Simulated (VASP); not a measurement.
# Band edges against the vacuum: H-terminated Si(111)

Aim: ionisation energy and electron affinity of H-terminated Si(111), from a slab and a bulk run lined up through core potentials.

Main program and level: VASP 6.6.1; PBE; plane waves and PAW (Si), in the first sound run; inputs show where later runs differ.

**What experiment says.**

For Si, diamond cubic (unstructured n-type silicon wafer, reference for black silicon, 300 K), “Enhanced near-infrared absorber: two-step fabricated structured black silicon and its device application” (2018, pmc:6179974) gives, by absorptance spectroscopy with Tauc analysis: band gap (indirect optical gap from Tauc plot of Kubelka-Munk function) 1.12 eV [Extrapolated Tauc tangent of Kubelka-Munk function at room temperature; phonon-assisted …].

Most raw output is cut from this account.

## (1) The starting structure

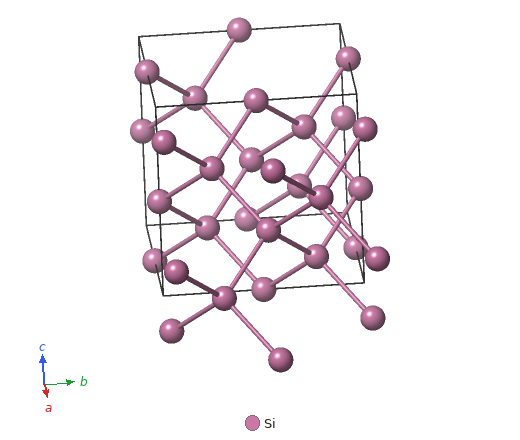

Start, viewed slightly off an axis; silicon pink. 2×1×1 cells are drawn. This picture shows the conventional cell, with its axes. Some periodic images of atoms are drawn too.

Structure file:

```xyz
2
Lattice="0.0000 2.7150 2.7150 2.7150 0.0000 2.7150 2.7150 2.7150 0.0000" Properties=species:S:1:pos:R:3 pbc="T T T"
Si    0.0000    0.0000    0.0000
Si    1.3575    1.3575    1.3575
```

## (2) Relaxing the bulk crystal

The later steps need the crystal at this functional's own lattice; a raised cutoff keeps the stress reliable while the cell changes.

Contents of INCAR:

```
SYSTEM = Si
PREC = Accurate
ENCUT = 350
EDIFF = 1E-06
NELM = 120
ISMEAR = 0
SIGMA = 0.03
LREAL = .FALSE.
ALGO = Normal
GGA = PE
NBANDS = 10
LORBIT = 11
LWAVE = .FALSE.
LCHARG = .FALSE.
KPAR = 4
IBRION = 2
NSW = 40
ISIF = 3
EDIFFG = -0.02
POTIM = 0.4
```

Contents of POSCAR:

```
Si
1.0
    0.0000000000      2.7150000000      2.7150000000
    2.7150000000      0.0000000000      2.7150000000
    2.7150000000      2.7150000000      0.0000000000
Si
2
Direct
    0.0000000000      0.0000000000      0.0000000000
    0.2500000000      0.2500000000      0.2500000000
```

Contents of KPOINTS:

```
Automatic mesh
0
Gamma
6 6 6
0 0 0
```

Potentials, in the order of the species: Si (PBE family, release 64).

The run is started by

```console
mpirun -np 4 vasp_std
```

Wall time 2.4 s (4 MPI ranks of Intel Xeon 6975P-C (Granite Rapids), shared host); peak memory 0.45 GiB.

The run keeps the 48 symmetry operations of its start, so it cannot find a distortion of lower symmetry.

The steps of the relaxation:

```
step  energy less that of the first step (eV)  largest force (eV/Å)  pressure (GPa)  volume (Å³)
   1                                   0.0000                0.0000            2.01        40.03
   2                                  -0.0046                0.0000           -0.67        41.20
   3                                  -0.0053                0.0000            0.01        40.89
```

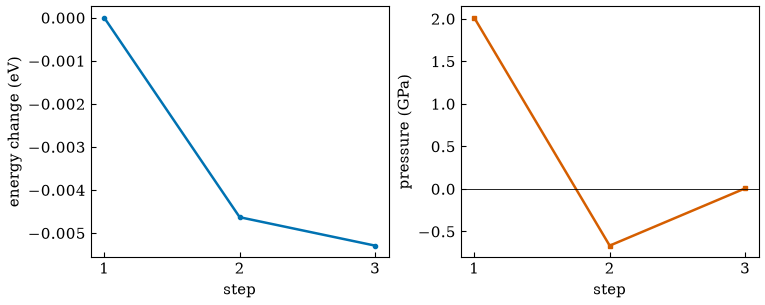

Energy and pressure along the relaxation.

| conventional cell, symmetrised | before | after | change |
| --- | --- | --- | --- |
| a (Å) | 5.430 | 5.469 | +0.7 % |
| b (Å) | 5.430 | 5.469 | +0.7 % |
| c (Å) | 5.430 | 5.469 | +0.7 % |
| volume (Å³/atom) | 20.01 | 20.44 | +2.2 % |

The relaxed structure:

```cif
data_structure
_symmetry_space_group_name_H-M 'P 1'
_symmetry_Int_Tables_number 1
_cell_length_a 3.8669
_cell_length_b 3.8669
_cell_length_c 3.8669
_cell_angle_alpha 60.000
_cell_angle_beta 60.000
_cell_angle_gamma 60.000
_cell_volume 40.89
loop_
_atom_site_label
_atom_site_type_symbol
_atom_site_fract_x
_atom_site_fract_y
_atom_site_fract_z
_atom_site_occupancy
Si1 Si 0.00000 0.00000 0.00000 1
Si2 Si 0.25000 0.25000 0.25000 1
```

This step gave:

| Item | Value |
| --- | --- |
| electronic cycles | 21 |
| electrons | 8 |
| free energy (TOTEN) | -10.82 eV |
| Fermi energy | 5.809 eV |

The run ended after 3 ionic steps, 0.005 eV below its first step, once forces and stress met EDIFFG = -0.02.

## (3) Band edges of the bulk

A static bulk run at the slab's cutoff gives the band edges and the core potentials that tie them to the slab.

Contents of INCAR:

```
SYSTEM = Si
PREC = Normal
ENCUT = 320
EDIFF = 1E-06
NELM = 120
ISMEAR = 0
SIGMA = 0.03
LREAL = .FALSE.
ALGO = Normal
GGA = PE
NBANDS = 10
LORBIT = 11
LWAVE = .FALSE.
LCHARG = .FALSE.
KPAR = 4
```

Contents of POSCAR:

```
Si
1.0
    0.0000000000      2.7343443264      2.7343443264
    2.7343443264      0.0000000000      2.7343443264
    2.7343443264      2.7343443264      0.0000000000
Si
2
Direct
    0.0000000000      0.0000000000      0.0000000000
    0.2500000000      0.2500000000      0.2500000000
```

Contents of KPOINTS:

```
Automatic mesh
0
Gamma
14 14 14
0 0 0
```

The run is started by

```console
mpirun -np 4 vasp_std
```

The job ended after 2.2 s (4 MPI ranks; peak memory 0.47 GiB; 5.4 s of CPU time).

The gap is read on the k-mesh alone, so it is an upper bound where the band edges lie off the mesh.

Numbers from this step:

```yaml
electronic_cycles: 11
free_energy_toten: -10.85 eV
fermi_energy: 5.748 eV
metallic: no
gap_on_the_k_mesh: 0.6138 eV
least_direct_gap_on_the_k_mesh: 2.559 eV
```

## (4) Surface relaxation

This step: PBE; plane waves and PAW (Si, H) (VASP 6.6.1).

System of this step: H-terminated Si(111). The cell holds 22 atoms: 20 Si and 2 H. Its edges and angles: a = 3.867 Å, b = 3.867 Å, c = 48.145 Å, α = 90.0°, β = 90.0°, γ = 60.0°. It derives from Si. 20 layers of Si at this functional's lattice, H on top and H below. Vacuum lies along c.

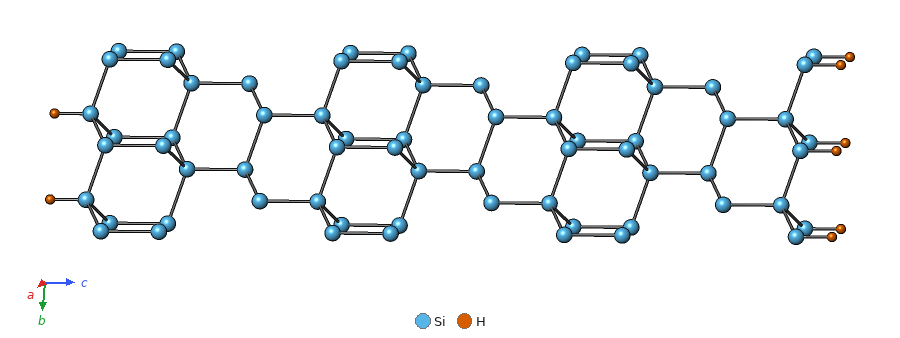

The cell of this step (silicon blue, hydrogen orange). 1×2×1 cells are drawn. Some periodic images of atoms are drawn too.

All atoms relax at the fixed cell.

Contents of INCAR:

```
SYSTEM = Si10H
PREC = Normal
ENCUT = 320
EDIFF = 1E-05
NELM = 120
ISMEAR = 0
SIGMA = 0.03
LREAL = Auto
ALGO = Fast
GGA = PE
NBANDS = 63
LORBIT = 11
LWAVE = .FALSE.
LCHARG = .FALSE.
KPAR = 4
IBRION = 2
NSW = 60
ISIF = 2
EDIFFG = -0.03
POTIM = 0.4
MAXMIX = 40
IDIPOL = 3
LDIPOL = .TRUE.
DIPOL = 0.5 0.5 0.5
```

Contents of POSCAR:

```
Si10H
1.0
    3.8669468306      0.0000000000      0.0000000000
    1.9334734153      3.3488741904      0.0000000000
    0.0000000000      0.0000000000     48.1454770087
Si H
20 2
Direct
    0.6666666700      0.6666666700      0.1966955300
    0.0000000000      0.0000000000      0.2130903600
    0.0000000000      0.0000000000      0.2622748700
    0.3333333300      0.3333333300      0.2786697100
    0.3333333300      0.3333333300      0.3278542200
    0.6666666700      0.6666666700      0.3442490500
    0.6666666700      0.6666666700      0.3934335600
    0.0000000000      0.0000000000      0.4098284000
    0.0000000000      0.0000000000      0.4590129100
    0.3333333300      0.3333333300      0.4754077500
    0.3333333300      0.3333333300      0.5245922500
    0.6666666700      0.6666666700      0.5409870900
    0.6666666700      0.6666666700      0.5901716000
    0.0000000000      0.0000000000      0.6065664400
    0.0000000000      0.0000000000      0.6557509500
    0.3333333300      0.3333333300      0.6721457800
    0.3333333300      0.3333333300      0.7213302900
    0.6666666700      0.6666666700      0.7377251300
    0.6666666700      0.6666666700      0.7869096400
    0.0000000000      0.0000000000      0.8033044700
    0.6666666700      0.6666666700      0.1661630600
    0.0000000000      0.0000000000      0.8338369400
```

Contents of KPOINTS:

```
Automatic mesh
0
Gamma
9 9 1
0 0 0
```

PAW data sets: Si and H (PBE family, release 64).

The run is started by

```console
mpirun -np 4 vasp_std
```

Elapsed: 79 s, on 4 MPI ranks; peak memory 1.5 GiB.

The run keeps the 12 symmetry operations of its start, so it cannot find a distortion of lower symmetry.

Relaxation path:

```csv
step,energy less that of the first step (eV),largest force (eV/Å)
1,0.0000,0.7897
2,-0.0212,0.3177
3,-0.0266,0.0408
4,-0.0266,0.0400
5,-0.0268,0.0243
```

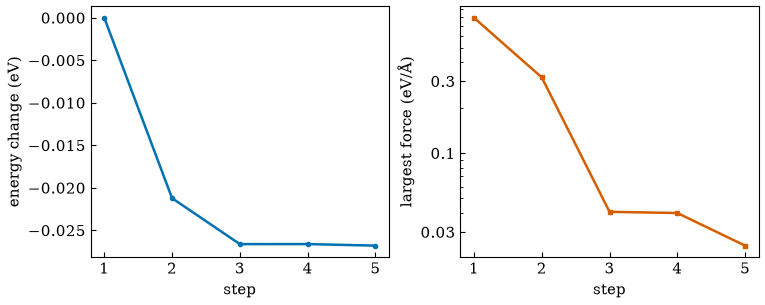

Energy and largest force along the relaxation.

The atoms that moved most (Å):

```
atom     dx     dy      dz  length
Si20  0.000  0.000  -0.021   0.021
 Si1  0.000  0.000   0.021   0.021
 H22  0.000  0.000   0.015   0.015
 H21  0.000  0.000  -0.015   0.015
```

Final coordinates:

```
Si H
1.0
     3.86695    0.00000    0.00000
     1.93347    3.34887    0.00000
     0.00000    0.00000   48.14548
Si H
20 2
Direct
  0.66667 0.66667 0.19714
  0.00000 0.00000 0.21302
  0.00000 0.00000 0.26223
  0.33333 0.33333 0.27864
  0.33333 0.33333 0.32787
  0.66667 0.66667 0.34423
  0.66667 0.66667 0.39344
  0.00000 0.00000 0.40984
  0.00000 0.00000 0.45900
  0.33333 0.33333 0.47543
  0.33333 0.33333 0.52457
  0.66667 0.66667 0.54100
  0.66667 0.66667 0.59016
  0.00000 0.00000 0.60656
  0.00000 0.00000 0.65577
  0.33333 0.33333 0.67213
  0.33333 0.33333 0.72136
  0.66667 0.66667 0.73777
  0.66667 0.66667 0.78698
  0.00000 0.00000 0.80286
  0.66667 0.66667 0.16585
  0.00000 0.00000 0.83415
```

Numbers from this step:

```
electronic cycles              : 54
electrons                      : 82
free energy (TOTEN)            : -115.0561 eV
Fermi energy                   : 2.261 eV
dipole moment                  : 0, 0, 0 e·Å
gap on the k-mesh              : 0.7446 eV
least direct gap on the k-mesh : 1.520 eV
```

The run ended after 5 ionic steps, 0.027 eV below its first step, once the forces on the free atoms met EDIFFG = -0.03.

## (5) Vacuum level and density of states

A static run writes the electrostatic potential without exchange and correlation (LVHAR), which is flat in the vacuum and gives the level to count from. The dipole correction cancels the field that unlike faces would set up across the vacuum.

Contents of INCAR:

```
SYSTEM = Si10H
PREC = Normal
ENCUT = 320
EDIFF = 1E-06
NELM = 120
ISMEAR = 0
SIGMA = 0.03
LREAL = Auto
ALGO = Fast
GGA = PE
NBANDS = 63
LORBIT = 11
LWAVE = .FALSE.
LCHARG = .TRUE.
KPAR = 4
IDIPOL = 3
LDIPOL = .TRUE.
DIPOL = 0.5 0.5 0.5
LVHAR = .TRUE.
LVACPOTAV = .TRUE.
NEDOS = 1500
```

Contents of POSCAR:

```
Si10H
1.0
    3.8669468306      0.0000000000      0.0000000000
    1.9334734153      3.3488741904      0.0000000000
    0.0000000000      0.0000000000     48.1454770087
Si H
20 2
Direct
    0.6666666700      0.6666666700      0.1971358404
    0.0000000000      0.0000000000      0.2130217003
    0.0000000000      0.0000000000      0.2622332925
    0.3333333300      0.3333333300      0.2786434692
    0.3333333300      0.3333333300      0.3278688289
    0.6666666700      0.6666666700      0.3442319979
    0.6666666700      0.6666666700      0.3934418841
    0.0000000000      0.0000000000      0.4098386964
    0.0000000000      0.0000000000      0.4590031846
    0.3333333300      0.3333333300      0.4754324057
    0.3333333300      0.3333333300      0.5245675943
    0.6666666700      0.6666666700      0.5409968154
    0.6666666700      0.6666666700      0.5901613036
    0.0000000000      0.0000000000      0.6065581159
    0.0000000000      0.0000000000      0.6557680021
    0.3333333300      0.3333333300      0.6721311711
    0.3333333300      0.3333333300      0.7213565308
    0.6666666700      0.6666666700      0.7377667075
    0.6666666700      0.6666666700      0.7869782997
    0.0000000000      0.0000000000      0.8028641596
    0.6666666700      0.6666666700      0.1658488446
    0.0000000000      0.0000000000      0.8341511554
```

KPOINTS is that of step 4.

Contents of KPOINTS_OPT:

```
Line mode
14
Line-mode
Reciprocal
  0.00000000   0.00000000   0.00000000 GAMMA
  0.00000000  -0.50000000   0.00000000 M

  0.00000000  -0.50000000   0.00000000 M
  0.33333333  -0.33333333   0.00000000 K

  0.33333333  -0.33333333   0.00000000 K
  0.00000000   0.00000000   0.00000000 GAMMA
```

The run is started by

```console
mpirun -np 4 vasp_std
```

Wall time 96 s (4 MPI ranks); peak memory 1.8 GiB; 5.1 min of CPU time.

Numbers from this step:

| Item | Value |
| --- | --- |
| electronic cycles | 27 |
| Fermi energy | 2.228 eV |
| least gap on mesh and path | 0.7347 eV |
| least direct gap on mesh and path | 1.519 eV |
| vacuum levels | 6.784, 6.784 eV |
| ionisation potentials of the upper and lower face | 4.682, 4.682 eV |
| electron affinities of the upper and lower face | 3.947, 3.947 eV |

The electronic bands at the labelled points (eV, zero at the valence-band top; v1 is the highest filled band, c1 the lowest empty one):

| point | v4 | v3 | v2 | v1 | c1 | c2 | c3 | c4 |
| --- | --- | --- | --- | --- | --- | --- | --- | --- |
| Γ | -0.10 | -0.10 | 0.00 | 0.00 | 1.52 | 1.57 | 1.65 | 1.77 |
| M | -1.51 | -1.32 | -1.31 | -1.19 | 0.81 | 0.86 | 0.97 | 1.02 |
| K | -2.32 | -2.12 | -2.12 | -2.12 | 1.77 | 1.78 | 1.78 | 2.18 |
| Γ | -0.10 | -0.10 | 0.00 | 0.00 | 1.52 | 1.57 | 1.65 | 1.77 |

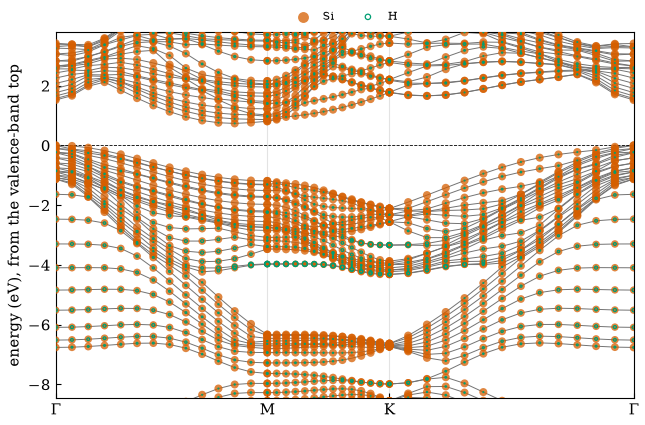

Electronic bands along the path; dots are coloured as in the legend, and their area grows with the weight.

The planar average of the electrostatic potential oscillates, so the rows of the table below give means over windows of 3.12 Å about each position, cut where the curve ends. Its maxima inside the range that stand out by 2 % of the span (Å: eV): 11.5: 1.97, 14.6: 2.00, 17.7: 1.98, 21.0: 1.98, 24.1: 1.99, 27.2: 1.98, 30.4: 1.98, 33.5: 2.00, 36.7: 1.97. Its minima: 9.9: -13.5, 13.0: -13.2, 16.2: -13.2, 19.4: -13.2, 22.5: -13.2, 25.6: -13.2, 28.8: -13.2, 32.0: -13.2, 35.1: -13.2, 38.2: -13.5.

Zero at the Fermi level. Planar average of the electrostatic potential against height; means over each step:

```
height (Å)  planar average of the electrostatic potential (eV)
      1.56                                                4.56
      4.68                                                4.56
      7.80                                                1.74
     10.92                                               -5.73
     14.04                                               -5.65
     17.16                                               -5.67
     20.28                                               -5.68
     23.40                                               -5.68
     26.52                                               -5.69
     29.64                                               -5.69
     32.76                                               -5.71
     35.88                                               -5.72
     39.00                                               -5.02
     42.12                                                4.47
     45.24                                                4.56
```

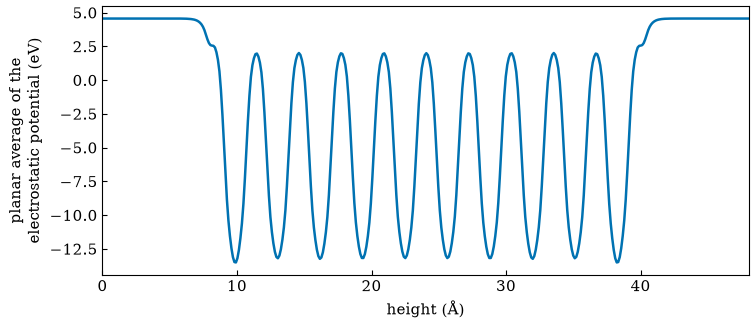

Planar average of the electrostatic potential against height.

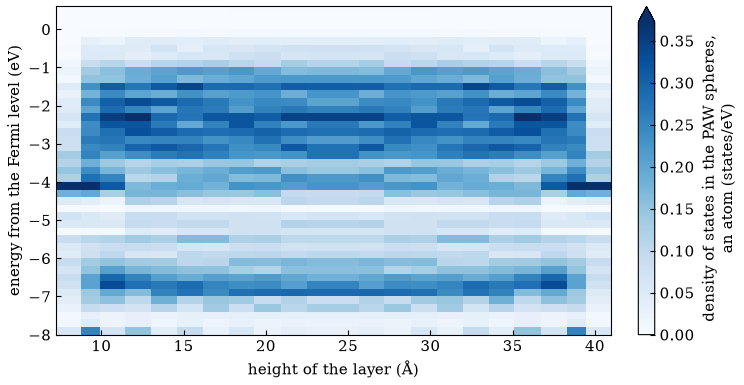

Density of states in the PAW spheres, an atom over height of the layer and energy from the Fermi level.

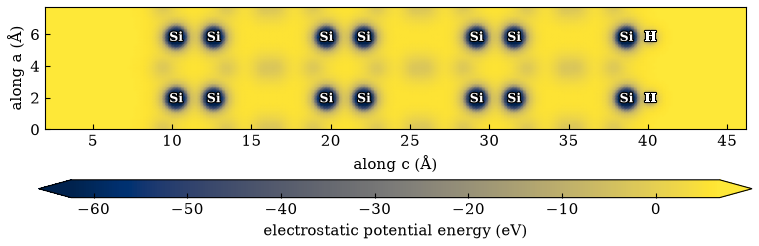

Electrostatic potential energy in the ca plane at fractional y = 0.000, with atoms of Si and H within 0.2 Å of it. With pseudopotentials it is smooth inside the atoms' cores, unlike the true potential. The map starts off the cell's origin, so that atoms lie inside it. The far vacuum is left out of the map.

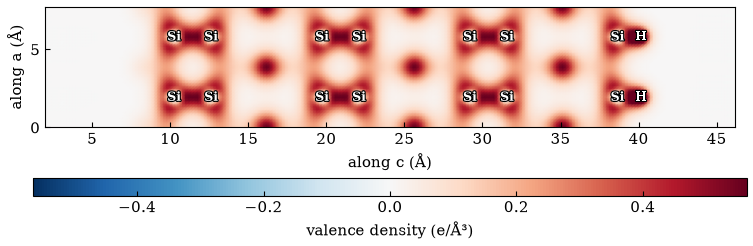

Valence density in the ca plane at fractional y = 0.000, with atoms of Si and H within 0.2 Å of it. It is the smooth field of the valence electrons, not physical close to the nuclei. The map starts off the cell's origin, so that atoms lie inside it. The far vacuum is left out of the map.

The map of layer states is cut here 0.5 eV above the Fermi level, so it leaves out the states above that.

The vacuum level lies 4.68 eV above the highest filled level at the upper face; both faces agree, as the slab has next to no dipole.

The program found no field-free point at its default tolerance, but its printed level agrees with the flat part of the planar average.

## (6) Lining up bulk and slab

This step: band edges against the vacuum, PBE; plane waves and PAW (VASP 6.6.1).

No new run; the numbers come from the runs before.

This step gave:

```
ionisation energy : 4.645 eV
offset spread     : 5.00e-4 eV
bulk gap          : 0.6138 eV
slab gap          : 0.7347 eV
electron affinity : 4.031 eV
```

The averaged core potentials of the four middle atoms lie -3.478 eV from those of the bulk run. The bulk valence top (5.617 eV), moved by that offset, is taken from the upper vacuum level (6.784 eV).

## (7) Outcome

| Item | Value |
| --- | --- |
| ionisation energy | 4.65 eV |
| electron affinity | 4.03 eV |

The bulk valence-band top lies 4.65 eV below the vacuum of H-terminated Si(111), and the conduction-band bottom 4.03 eV. The slab's least gap is 0.73 eV, against 0.61 eV in the bulk. Confinement widens it, surface states can narrow it, and the two gaps need not lie at the same wave vector; the faces' own affinities count to the slab's lowest empty state. The offsets of the four middle atoms spread by 0.00 eV; a shift common to all four would not show in it. The bulk edges are read on a mesh, so a band minimum between its points makes the gap too large and the affinity too small. One thickness was run. Semilocal band edges put the valence top too high and the gap too small.

Calculation against experiment:

| quantity | measured | PBE |
| --- | --- | --- |
| band gap (gap on the k-mesh) (eV) | 1.12 | 0.61 (-0.51 eV) |

Measured values from pmc:6179974 (2018).

**Verdict.** The band gap is off by -0.51 eV. Local and semilocal functionals usually give gaps below the measured ones. The computed gap is read on a k-mesh, which can miss the band edges. An optical gap can lie under the band gap by the exciton's binding. Zero-point and thermal motion shift the measured gap.

[Lines on the potential files, build, host, timing and source positions are cut from VASP's logs without a mark.]

[Logs are printed without paths, hosts, clocks, repeated set-up lines and the standing remarks that a program may print on its own settings, such as how far it seeks lower states.]

[Hosts, paths, dates, database ids (printed as entryN), source tags and the programs' standing remarks are cut or masked in the printed files.]

[Runs that stopped without an error message from VASP are left out.]

[In band tables of VASP the shares of atoms and orbitals are scaled to a sum of 1 inside the atoms' spheres.]
